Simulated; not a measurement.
# Single-point calculation of GeSi3H9O3F

System: GeSi3H9O3F, SMILES [F][Ge]([O][SiH3])([O][SiH3])[O][SiH3].
Method: RHF-CCSD(T), frozen core/def2-TZVPP.

The geometry comes from this level: PBE0-D4/def2-TZVP.

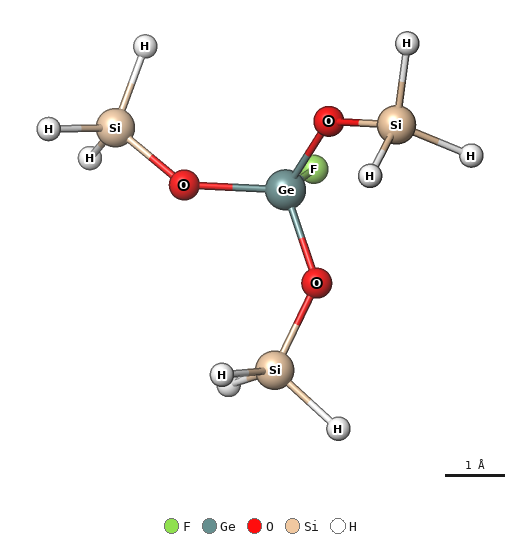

Fig. 1: The structure as given in the input (ball-and-stick view, seen at a tilt). Sticks mark near contacts.

## Input
```yaml
crystal:
  periodic: [false, false, false]
  atoms:
    - {symbol: F, position_ang: [-1.910198, 0.944648, 1.028000]}
    - {symbol: Ge, position_ang: [-0.543425, 0.347381, 0.181987]}
    - {symbol: O, position_ang: [-0.944123, -1.170862, -0.545449]}
    - {symbol: Si, position_ang: [-0.678365, -2.752426, -0.153052]}
    - {symbol: O, position_ang: [-0.135698, 1.502320, -1.036338]}
    - {symbol: Si, position_ang: [-0.161489, 1.507586, -2.686371]}
    - {symbol: O, position_ang: [0.743563, 0.136054, 1.319099]}
    - {symbol: Si, position_ang: [1.340222, 0.967411, 2.614051]}
    - {symbol: H, position_ang: [0.743490, -3.105280, -0.392352]}
    - {symbol: H, position_ang: [-1.555869, -3.564863, -1.027391]}
    - {symbol: H, position_ang: [-1.011211, -2.994952, 1.273792]}
    - {symbol: H, position_ang: [0.746459, 0.459318, -3.218521]}
    - {symbol: H, position_ang: [0.306122, 2.846296, -3.115082]}
    - {symbol: H, position_ang: [-1.538217, 1.262900, -3.185685]}
    - {symbol: H, position_ang: [1.144632, 2.427470, 2.424179]}
    - {symbol: H, position_ang: [0.649137, 0.530962, 3.852322]}
    - {symbol: H, position_ang: [2.786072, 0.655534, 2.707011]}
basis:
  gaussian: {orbitals: def2-TZVPP}
correlation: {method: ccsd_t}
output: {orbitals: {seedname: orbitals}}
```

Hardware: 4 CPU threads and a GPU, shared host.

Launch command:
```bash
dft run in.yaml --threads 4 --pin off --events-out ev --progress --plain --max-ram 66560MiB --backend cuda --devices 0, --max-vram 37GiB
```

## What the program printed
```
Functional definition: HF
  name "HF"
  cite "Fock, Z. Phys. 61, 126 (1930) doi:10.1007/BF01340294"
  parent pbe
  exchange = exact_x
  correlation = 0
2534 factors; integrals over basis functions are off by at most 1.3e-3 eV
mean field evaluation 1: about -89025.1201 eV, gradient 6.2e1 eV
mean field evaluation 2: about -89025.5920 eV, gradient 6.3e1 eV
mean field evaluation 4: about -89032.7387 eV, gradient 4.9e0 eV
mean field evaluation 8: about -89032.8386 eV, gradient 3.4e-1 eV
mean field evaluation 16: about -89025.1215 eV, gradient 6.2e1 eV
mean field -89032.83959085 eV, -3271.8965063375 hartree, gradient 4.3e-6 eV, S^2 0.000000; 0 other end points of the search recorded, 0 dependent functions left out
28 core orbitals not correlated: weight in the atoms' cores, before any rotation towards them, 1.000 or more for the frozen orbitals, at most 0.000 for the correlated occupied ones
reference -89032.83959085 eV, -3271.8965063375 hartree; 30, 30 occupied and 366, 366 virtual orbitals, 2534 factors
second order -42.60403671 eV of doubles, -0.00000000 eV of singles
cycle   1  -42.67824134 eV  change   -7.4e-2 eV  update   1.5e-1
cycle   2  -43.86294446 eV  change    -1.2e0 eV  update   4.5e-2
cycle   3  -44.12118524 eV  change   -2.6e-1 eV  update   2.2e-2
cycle   4  -44.08751111 eV  change    3.4e-2 eV  update   4.3e-3
cycle   5  -44.08539357 eV  change    2.1e-3 eV  update   1.9e-3
cycle   6  -44.08705761 eV  change   -1.7e-3 eV  update   5.2e-4
cycle   7  -44.08670407 eV  change    3.5e-4 eV  update   2.1e-4
cycle   8  -44.08657177 eV  change    1.3e-4 eV  update   6.9e-5
cycle   9  -44.08661076 eV  change   -3.9e-5 eV  update   3.0e-5
```

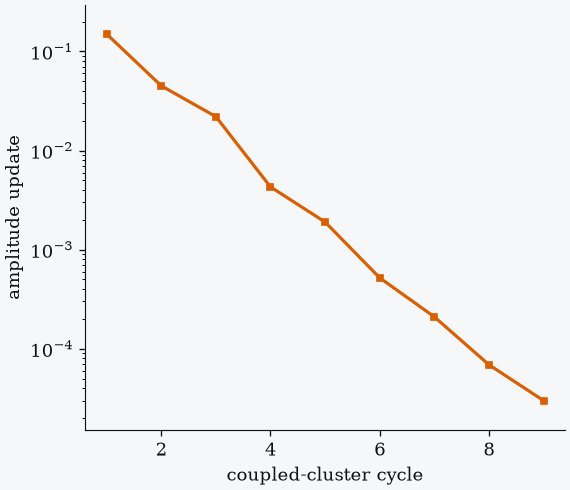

Fig. 2: Convergence of the coupled-cluster equations: amplitude update against the coupled-cluster cycle. The residual falls at every step.

```
perturbative correction -1.50618058 eV, -0.0553511156 hartree
Total energy: -89078.43238220 eV, -3273.5720105156 hartree
```

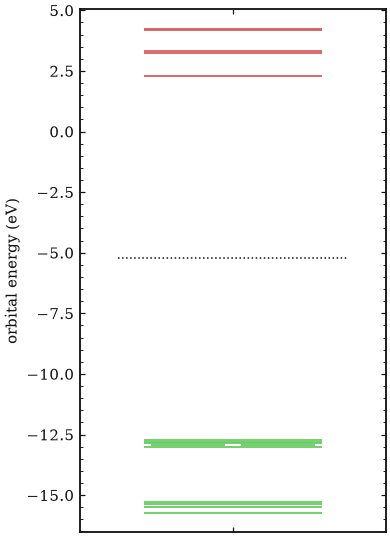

Fig. 3: Orbital energies near the frontier; the dotted line parts filled from empty levels, and levels within 0.02 eV of each other stand side by side. Highest filled −12.73 eV, lowest empty 2.31 eV, 15.04 eV apart.

## Results in brief

```tsv
quantity	value
outcome	converged
total energy	−89078.4324 eV
mean-field energy	−89032.8396 eV
CCSD correlation	−44.0866 eV
(T) correction	−1.5062 eV
T1 diagnostic	0.012
SCF solution under orbital rotations	stable
HOMO	−12.73 eV
LUMO	2.31 eV
wall time	18 s (CPU time 20 s)
peak memory	0.91 GiB
```

Hardware used: one NVIDIA H100 GPU, with 4 threads of AMD EPYC 7R13. The machine and GPU were shared with other jobs. The program was a development build.
